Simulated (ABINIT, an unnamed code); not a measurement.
# A GW chain in ABINIT: BaO (Fm-3m), part 2 of 2

How does a plane-wave GW calculation on BaO (Fm-3m) run from the first input to the gap?

ABINIT 10.8.3.22 (patched build); LDA and many-body steps on it, plane waves. Known limits of the many-body steps: not at the basis limit; no spin-orbit coupling; coarse k mesh.

So far. Step 2 (Ground state): The gap is direct, at (0.500, 0.500, 0.000). Step 3 (Bands along the symmetry lines): The gap is 1.801 eV, as in the run before at this level.

The database entry behind the starting cell differs from later determinations by our own check (about 0.7 % short), so it need not match the best structure at ambient conditions.

### 4. Empty states on the mesh, 4×4×4 mesh, 112 bands

Level of this step: DFT, LDA, plane waves, norm-conserving pseudopotentials (ABINIT).

The sums over transitions need many empty states on a uniform mesh; this step solves for them.

The input, run.abi:

```
acell 3*1.0 Angstrom
rprim 
  -0.000000000000 2.750000000000 2.750000000000
  2.750000000000 -0.000000000000 2.750000000000
  2.750000000000 2.750000000000 -0.000000000000
ntypat 2
znucl 56 8
natom 2
typat 1 2
xred 
  0.000000000000 0.000000000000 0.000000000000
  0.500000000000 0.500000000000 0.500000000000
pp_dirpath "pseudos"
pseudos "Ba.upf, O.upf"
ecut 36
ngkpt 4 4 4
nshiftk 1
shiftk 0 0 0
kptopt 1
chksymbreak 0
iscf -2
irdden 1
istwfk *1
nband 112
nbdbuf 10
tolwfr 1e-09
nstep 60
prtvol 0
indata_prefix "in"
outdata_prefix "out"
tmpdata_prefix "tmp"
```

Started as:

```sh
$ abinit run.abi > log
```

Numbers of over 12 decimals in the logs are rounded to 6 here.

Log:

```text
.Version 10.8.3.22 of ABINIT. v10.8.2 released Aug 2026.

 Symmetries : space group Fm -3 m (#225); Bravais cF (face-center cubic)
[... echo of the input left out ...]
== DATASET  1 ==================================================================
-   mpi_nproc: 1, omp_nthreads: -1 (-1 if OMP is not activated)

--- !DatasetInfo
iteration_state: {dtset: 1, }
dimensions: {natom: 2, nkpt: 8, mband: 112, nsppol: 1, nspinor: 1, nspden: 1, mpw: 2914, }
cutoff_energies: {ecut:  36.0, pawecutdg:  -1.0, }
electrons: {nelect:   1.60000000E+01, charge:   0.00000000E+00, occopt:   1.00000000E+00, tsmear:   1.00000000E-02, }

 Real(R)+Recip(G) space primitive vectors, cartesian coordinates (Bohr,Bohr^-1):
 R(1)=  0.0000000  5.1967468  5.1967468  G(1)= -0.0962140  0.0962140  0.0962140
 R(2)=  5.1967468  0.0000000  5.1967468  G(2)=  0.0962140 -0.0962140  0.0962140
 R(3)=  5.1967468  5.1967468  0.0000000  G(3)=  0.0962140  0.0962140 -0.0962140
 Unit cell volume ucvol=  2.8068854E+02 bohr^3
 Angles (23,13,12)=  6.00000000E+01  6.00000000E+01  6.00000000E+01 degrees

 getcut: wavevector=  0.0000  0.0000  0.0000  ngfft=  40  40  40
         ecut(hartree)=     36.000   => boxcut(ratio)=   2.01510

--- Pseudopotential description ------------------------------------------------
- Ba Generated using ONCVPSP code by D. R. Hamann
- 56.00000  10.00000  180309                  znucl, zion, pspdat
12 -1012 2 -1 1912                            pspcod,pspxc,lmax,lloc,mmax
     nproj     2     2     2
  pspatm : epsatm=   25.95172157
         --- l  ekb(1:nproj) -->
             0    6.668455    0.685657
             1    5.046948    0.410312
             2    2.551809    0.419281
 pspatm: atomic psp has been read  and splines computed

- O Generated using ONCVPSP code by D. R. Hamann
-  8.00000   6.00000  201201                  znucl, zion, pspdat
12 -1012 2 -1 926                             pspcod,pspxc,lmax,lloc,mmax
     nproj     2     2     1
  pspatm : epsatm=    6.27558587
         --- l  ekb(1:nproj) -->
[...]
2   -1.033686
 pspatm: atomic psp has been read  and splines computed

--------------------------------------------------------------------------------

================================================================================
 prteigrs : about to open file out_EIG
 Non-SCF case, kpt    1 (  0.00000  0.00000  0.00000), residuals and eigenvalues=
  8.91E-10  1.54E-10  6.23E-11  1.37E-10  4.92E-10  1.09E-10  1.53E-10  3.16E-10
  1.22E-10  9.88E-11  1.10E-10  2.36E-10  5.00E-11  1.76E-10  1.70E-10  8.60E-11
  6.59E-10  9.90E-10  6.87E-11  1.08E-10  5.81E-10  7.21E-11  1.13E-10  5.09E-10
[...]
-7.4914E-01 -3.4096E-01 -1.7546E-01 -1.7546E-01 -1.7546E-01  1.8349E-01
  1.8349E-01  1.8349E-01  3.2599E-01  3.7068E-01  3.7068E-01  3.7068E-01
  4.5780E-01  4.5780E-01  5.3982E-01  8.6013E-01  8.6013E-01  8.6013E-01
[...]
3.3621E+00  3.3676E+00  3.3676E+00  3.3676E+00  3.3936E+00  3.3936E+00
  3.3936E+00  3.3998E+00  3.3998E+00  3.3998E+00  3.5068E+00  3.5068E+00
  3.5204E+00  3.5204E+00  3.5204E+00  3.5216E+00
 prteigrs : prtvol=0 or 1, do not print more k-points.

--- !ResultsGS
iteration_state: {dtset: 1, }
comment   : Summary of ground state results
lattice_vectors:
- [ -0.0000000,   5.1967468,   5.1967468, ]
- [  5.1967468,  -0.0000000,   5.1967468, ]
- [  5.1967468,   5.1967468,  -0.0000000, ]
lattice_lengths: [   7.34931,    7.34931,    7.34931, ]
lattice_angles: [ 60.000,  60.000,  60.000, ] # degrees, (23, 13, 12)
lattice_volume:   2.8068854E+02
convergence: {deltae:  0.000E+00, res2:  0.000E+00, residm:  9.997E-10, diffor:  0.000E+00, }
etotal    :  -4.47870849E+01
entropy   :   0.00000000E+00
fermie    :   2.00147958E-01
cartesian_stress_tensor: null
pressure_GPa: null
xred      :
- [  0.0000E+00,   0.0000E+00,   0.0000E+00, Ba]
- [  5.0000E-01,   5.0000E-01,   5.0000E-01,  O]
cartesian_forces: null
force_length_stats: {min: null, max: null, mean: null, }

 Integrated electronic density in atomic spheres:
 ------------------------------------------------
 Atom  Sphere_radius  Integrated_density
[...]
================================================================================

 ----iterations are completed or convergence reached----

 Mean square residual over all n,k,spin=   33.456E-11; max=  99.971E-11
 reduced coordinates (array xred) for    2 atoms
       0.000000000000      0.000000000000      0.000000000000
       0.500000000000      0.500000000000      0.500000000000

 cartesian coordinates (angstrom) at end:
    1      0.000000     0.000000     0.000000
    2      2.750000     2.750000     2.750000
 length scales=  1.889726125908  1.889726125908  1.889726125908 bohr
              =  1.000000000000  1.000000000000  1.000000000000 angstroms
 prteigrs : about to open file out_EIG
 Eigenvalues (hartree) for nkpt=   8  k points:
 kpt#   1, nband=112, wtk=  0.01563, kpt=  0.0000  0.0000  0.0000 (reduced coord)
[...]
3.36207    3.36760    3.36760    3.36760    3.39364    3.39364    3.39364    3.39984
   3.39984    3.39984    3.50685    3.50685    3.52039    3.52039    3.52039    3.52162
 prteigrs : prtvol=0 or 1, do not print more k-points.

== END DATASET(S) ==============================================================
================================================================================

 -outvars: echo values of variables after computation  --------
            nband         112
             nkpt           8
          spgroup         225
 [... the other variables as echoed above ...]

 Calculation completed.
```

Numbers from this step:

```yaml
gap: 1.801 eV
k_of_the_valence_top: 0.5, 0.5, 0
k_of_the_conduction_bottom: 0.5, 0.5, 0
least_direct_gap: 1.801 eV
k_points_computed: 8
lowest_point_of_the_top_converged_band_above_the_valence_top: 86.8993 eV
```

On this mesh the gap is 1.801 eV.

### 5. Screening, 4×4×4 mesh, 102 bands, screening to 176.9 eV

The RPA dielectric matrix is built and inverted for each q.

This step: RPA screening on LDA, plane waves, norm-conserving pseudopotentials.

run.abi, as its differences from that of step 4:

```diff
@@ -20,10 +20,11 @@
 chksymbreak 0
-iscf -2
-irdden 1
 istwfk *1
-nband 112
-nbdbuf 10
-tolwfr 1e-09
-nstep 60
-prtvol 0
+occopt 1
+irdwfk 1
+optdriver 3
+nband 102
+ecuteps 6.5
+inclvkb 2
+awtr 1
+symchi 1
 indata_prefix "in"
```

Started as:

```sh
$ abinit run.abi > log
```

Log:

```text
.Version 10.8.3.22 of ABINIT. v10.8.2 released Aug 2026.

 Symmetries : space group Fm -3 m (#225); Bravais cF (face-center cubic)
[... echo of the input left out ...]
== DATASET  1 ==================================================================
-   mpi_nproc: 1, omp_nthreads: -1 (-1 if OMP is not activated)

--- !DatasetInfo
iteration_state: {dtset: 1, }
dimensions: {natom: 2, nkpt: 8, mband: 102, nsppol: 1, nspinor: 1, nspden: 1, mpw: 2914, }
cutoff_energies: {ecut:  36.0, pawecutdg:  -1.0, }
electrons: {nelect:   1.60000000E+01, charge:   0.00000000E+00, occopt:   1.00000000E+00, tsmear:   1.00000000E-02, }

 SCREENING: Calculation of the susceptibility and dielectric matrices

 Based on a program developped by R.W. Godby, V. Olevano, G. Onida, and L. Reining.
 Incorporated in ABINIT by V. Olevano, G.-M. Rignanese, and M. Torrent.
.Using double precision arithmetic ; gwpc =  8

[... cell and pseudopotentials left out ...]
--------------------------------------------------------------------------------

 ==== K-mesh for the wavefunctions ====
 Number of points in the irreducible wedge :     8
[... list of points left out ...]
 Together with 48 symmetry operations and time-reversal symmetry
 yields    64 points in the full Brillouin Zone.

 ==== Q-mesh for the screening function ====
 Number of points in the irreducible wedge :     8
[... list of points left out ...]
 Together with 48 symmetry operations and time-reversal symmetry
 yields    64 points in the full Brillouin Zone.

 setmesh: FFT mesh size selected  =    30x   30x   30
          total number of points  =        27000

 vcoul_init : cutoff-mode = AUXILIARY_FUNCTION
 q-points for optical limit:   1
     1)      0.000010    0.000020    0.000030

- screening: taking advantage of time-reversal symmetry
- Maximum band index for partially occupied states nbvw = 8
- Remaining bands to be divided among processors   nbcw = 94
- Number of bands treated by each node ~94

 Number of electrons calculated from density =   16.0000; Expected =   16.0000
 average of density, n =  0.057003
 r_s =    1.6119
 omega_plasma =   23.0305 [eV]

 calculating chi0 at frequencies [eV] :
  1    0.000000E+00    0.000000E+00
  2    0.000000E+00    2.303049E+01

--------------------------------------------------------------------------------
  q-point number  1        q = ( 0.000000, 0.000000, 0.000000) [r.l.u.]
--------------------------------------------------------------------------------
[... chi0 elements left out ...]
 For q-point:  0.000010 0.000020 0.000030
  dielectric constant =   4.3411
  dielectric constant without local fields =   4.8318

  Average fulfillment of the sum rule on Im[epsilon] for q-point    1 :     81.48  [%]
[... wings left out ...]
  q-point number  2        q = ( 0.250000, 0.000000, 0.000000) [r.l.u.]
--------------------------------------------------------------------------------
[... chi0 elements left out ...]
  Average fulfillment of the sum rule on Im[epsilon] for q-point    2 :     92.91  [%]

 [... 6 further q-points ...]
```

This step gave:

| Property | Result |
| --- | --- |
| ε∞ with local fields, on this mesh, along the program's q direction | 4.341 |
| the same without local fields | 4.832 |
| plasma frequency | 23.03 eV |
| plane waves in the screening matrix | 229 |

Local fields lower ε∞ by 10 %. On a Γ-centred mesh this coarse the value itself is usually too large, while a short band sum pulls it down.

### 6. Self-energy, 4×4×4 mesh, 102 bands, screening to 176.9 eV

The self-energy is evaluated for the states that the input lists, and the levels follow from it, in one-shot runs by the linearised quasiparticle equation.

This step: G0W0 on LDA, plane waves, norm-conserving pseudopotentials.

run.abi, as its differences from that of step 5:

```diff
@@ -23,8 +23,17 @@
 irdwfk 1
-optdriver 3
+optdriver 4
 nband 102
+gwcalctyp 0
+ecutsigx 36
+symsigma 1
+nkptgw 2
+kptgw 
+  0.5000000000 0.5000000000 0.0000000000
+  0.0000000000 0.0000000000 0.0000000000
+bdgw 
+  6 10
+  6 12
 ecuteps 6.5
-inclvkb 2
-awtr 1
-symchi 1
+irdscr 1
+ppmodel 1
 indata_prefix "in"
```

Started as:

```sh
$ abinit run.abi > log
```

Log:

```text
.Version 10.8.3.22 of ABINIT. v10.8.2 released Aug 2026.

 Symmetries : space group Fm -3 m (#225); Bravais cF (face-center cubic)
[... echo of the input left out ...]
== DATASET  1 ==================================================================
-   mpi_nproc: 1, omp_nthreads: -1 (-1 if OMP is not activated)

--- !DatasetInfo
iteration_state: {dtset: 1, }
dimensions: {natom: 2, nkpt: 8, mband: 102, nsppol: 1, nspinor: 1, nspden: 1, mpw: 2914, }
cutoff_energies: {ecut:  36.0, pawecutdg:  -1.0, }
electrons: {nelect:   1.60000000E+01, charge:   0.00000000E+00, occopt:   1.00000000E+00, tsmear:   1.00000000E-02, }

 SIGMA: Calculation of the GW corrections

 Based on a program developped by R.W. Godby, V. Olevano, G. Onida, and L. Reining.
 Incorporated in ABINIT by V. Olevano, G.-M. Rignanese, and M. Torrent.
.Using double precision arithmetic ; gwpc =  8

[... cell and pseudopotentials left out ...]
--------------------------------------------------------------------------------

 ==== K-mesh for the wavefunctions ====
 Number of points in the irreducible wedge :     8
[... list of points left out ...]
 Together with 48 symmetry operations and time-reversal symmetry
 yields    64 points in the full Brillouin Zone.

 ==== Q-mesh for screening function ====
 Number of points in the irreducible wedge :     8
[... list of points left out ...]
 Together with 48 symmetry operations and time-reversal symmetry
 yields    64 points in the full Brillouin Zone.

 vcoul_init : cutoff-mode = AUXILIARY_FUNCTION
 q-points for optical limit:   1
     1)      0.000010    0.000020    0.000030
 setmesh: FFT mesh size selected  =    40x   40x   40
          total number of points  =        64000

 Number of electrons calculated from density =   16.0000; Expected =   16.0000
 average of density, n =  0.057003
 r_s =    1.6119
 omega_plasma =   23.0305 [eV]

 === KS Band Gaps ===
  >>>> For spin  1
   Minimum direct gap =   1.8012 [eV], located at k-point      :   0.5000  0.5000  0.0000
   Fundamental gap    =   1.8012 [eV], Top of valence bands at :   0.5000  0.5000  0.0000
                                       Bottom of conduction at :   0.5000  0.5000  0.0000
 SIGMA fundamental parameters:
 PLASMON POLE MODEL  1
 number of plane-waves for SigmaX                 2891
 number of plane-waves for SigmaC and W            229
 number of plane-waves for wavefunctions          2891
 number of bands                                   102
 number of independent spin polarizations            1
 number of spinorial components                      1
 number of k-points in IBZ                           8
 number of q-points in IBZ                           8
 number of symmetry operations                      48
 number of k-points in BZ                           64
 number of q-points in BZ                           64
 number of frequencies for dSigma/dE                 9
 frequency step for dSigma/dE [eV]                0.25
 number of omega for Sigma on real axis              0
 max omega for Sigma on real axis  [eV]           0.00
 zcut for avoiding poles [eV]                     0.10

 EPSILON^-1 parameters (SCR file):
 dimension of the eps^-1 matrix on file            229
 dimension of the eps^-1 matrix used               229
 number of plane-waves for wavefunctions          2891
 number of bands                                   102
 number of q-points in IBZ                           8
 number of frequencies                               2
 number of real frequencies                          1
 number of imag frequencies                          1

 matrix elements of self-energy operator (all in [eV])

 Perturbative Calculation

--- !SelfEnergy_ee
iteration_state: {dtset: 1, }
kpoint     : [   0.500,    0.500,    0.000, ]
spin       : 1
KS_gap     :    1.801
QP_gap     :    3.174
Delta_QP_KS:    1.373
data: !SigmaeeData |
     Band     E0 <VxcDFT>   SigX SigC(E0)      Z dSigC/dE  Sig(E)    E-E0       E
        6   5.226 -18.429 -23.463   4.270   0.764  -0.308 -19.013  -0.584   4.643
        7   5.226 -18.429 -23.463   4.270   0.764  -0.308 -19.013  -0.584   4.643
        8   5.446 -18.417 -23.293   4.087   0.769  -0.300 -19.023  -0.606   4.840
        9   7.248  -9.085  -4.483  -3.694   0.845  -0.184  -8.318   0.767   8.014
       10  11.511 -11.877  -6.696  -3.966   0.832  -0.201 -10.866   1.012  12.523

--- !SelfEnergy_ee
iteration_state: {dtset: 1, }
kpoint     : [   0.000,    0.000,    0.000, ]
spin       : 1
KS_gap     :    3.878
QP_gap     :    5.264
Delta_QP_KS:    1.386
data: !SigmaeeData |
     Band     E0 <VxcDFT>   SigX SigC(E0)      Z dSigC/dE  Sig(E)    E-E0       E
        6   4.993 -18.277 -23.455   4.409   0.761  -0.314 -18.863  -0.586   4.407
        7   4.993 -18.277 -23.455   4.409   0.761  -0.314 -18.863  -0.586   4.407
        8   4.993 -18.277 -23.455   4.409   0.761  -0.314 -18.863  -0.586   4.407
        9   8.871  -9.772  -5.063  -3.755   0.840  -0.191  -8.972   0.800   9.671
       10  10.087 -10.115  -4.929  -4.039   0.839  -0.191  -9.152   0.963  11.050
       11  10.087 -10.115  -4.929  -4.039   0.839  -0.191  -9.152   0.963  11.050
       12  10.087 -10.115  -4.929  -4.039   0.839  -0.191  -9.152   0.963  11.050

== END DATASET(S) ==============================================================
================================================================================

 -outvars: echo values of variables after computation  --------
           etotal      0.0000000000E+00
            nband         102
             nkpt           8
          spgroup         225
 [... the other variables as echoed above ...]

 Calculation completed.
```

This step gave:

| Item | Value |
| --- | --- |
| G0W0 gap on the points computed | 3.174 eV |
| starting gap on the mesh | 1.801 eV |
| k of the valence top | 0.5, 0.5, 0 |
| k of the conduction bottom | 0.5, 0.5, 0 |
| Z at the valence top | 0.769 |
| Z at the conduction bottom | 0.845 |
| least direct G0W0 gap on the computed points | 3.174 eV |

The gap on the mesh goes from 1.80 eV to 3.17 eV, a correction of +1.37 eV.

Limits: finite bands, cutoff and mesh; no spin-orbit coupling; coarse k mesh. v1 is the top filled band, c1 the lowest empty one. Levels before and after the correction, in eV, zero at the valence-band top of each column:

|  | conduction bottom | valence top |
| --- | --- | --- |
| Kohn-Sham | 1.80 | 0.00 |
| G0W0 | 3.17 | 0.00 |

|  | level | energy (eV) |
| --- | --- | --- |
| Kohn-Sham | (0.5 0.5 0) v3-v2 | -0.220 |
| Kohn-Sham | (0.5 0.5 0) v1 | 0.000 |
| Kohn-Sham | (0.5 0.5 0) c1 | 1.801 |
| Kohn-Sham | (0.5 0.5 0) c2 | 6.065 |
| G0W0 | (0.5 0.5 0) v3-v2 | -0.197 |
| G0W0 | (0.5 0.5 0) v1 | 0.000 |
| G0W0 | (0.5 0.5 0) c1 | 3.174 |
| G0W0 | (0.5 0.5 0) c2 | 7.683 |

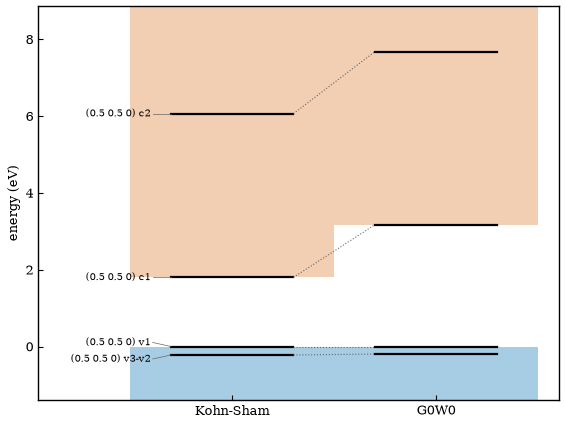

Levels before and after the correction. Shaded: valence and conduction bands.

### 8. Outcome

```json
{"LDA gap": "1.80 eV, direct", "G0W0 gap on the mesh": "3.17 eV", "GW settings": "4×4×4 mesh, 102 bands, screening to 176.9 eV, Godby-Needs plasmon pole", "known limits": "not at the basis limit; no spin-orbit coupling; coarse k mesh"}
```

What this shows: G0W0 moves the gap on the mesh from 1.80 eV to 3.17 eV (+1.37 eV), with Z of 0.77 and 0.84 at the edges. Local fields lower the RPA ε∞ on this mesh from 4.83 to 4.34; a Γ-centred mesh this coarse tends to raise both, most where the direct gap is narrow, while a short band sum lowers them. Only 2 of the mesh's irreducible points were corrected, so a valley elsewhere could overtake. Bands and cutoff are finite, so the gap is not at the basis limit. The miss can reach some tenths of an eV and take either sign; the mesh is an error of its own. In the G0W0 run levels were corrected at 2 k points alone, so a gap called «on the mesh» is the least over those, and an edge elsewhere would be missed. The 4×4×4 mesh is coarse for this cell, which bears on the long-range parts of exchange and screening. The many-body steps are scalar-relativistic: spin-orbit coupling is not in them.

[Paths, hosts, dates, memory and timing lines, banners, echoed tables and standing remarks are left out of the program output.]

[Logs are printed without paths, hosts, clocks, repeated set-up lines and the standing remarks that a program may print on its own settings, such as how far it seeks lower states.]

[Runs of the session that timed out or met a known fault of the program may be left out.]

[Hosts, paths, dates, database ids (printed as entryN), source tags and the programs' standing remarks are cut or masked in the printed files.]

[G0W0 gaps are taken among the corrected bands and points alone; a level outside them can change the order at an edge.]

[Where the unnamed code stands beside ABINIT at settings called matched, ABINIT's density can come from a denser mesh and the files from another edition; pairs whose starting gaps differed by over 0.03 eV were left out, so agreement reads better than it is.]
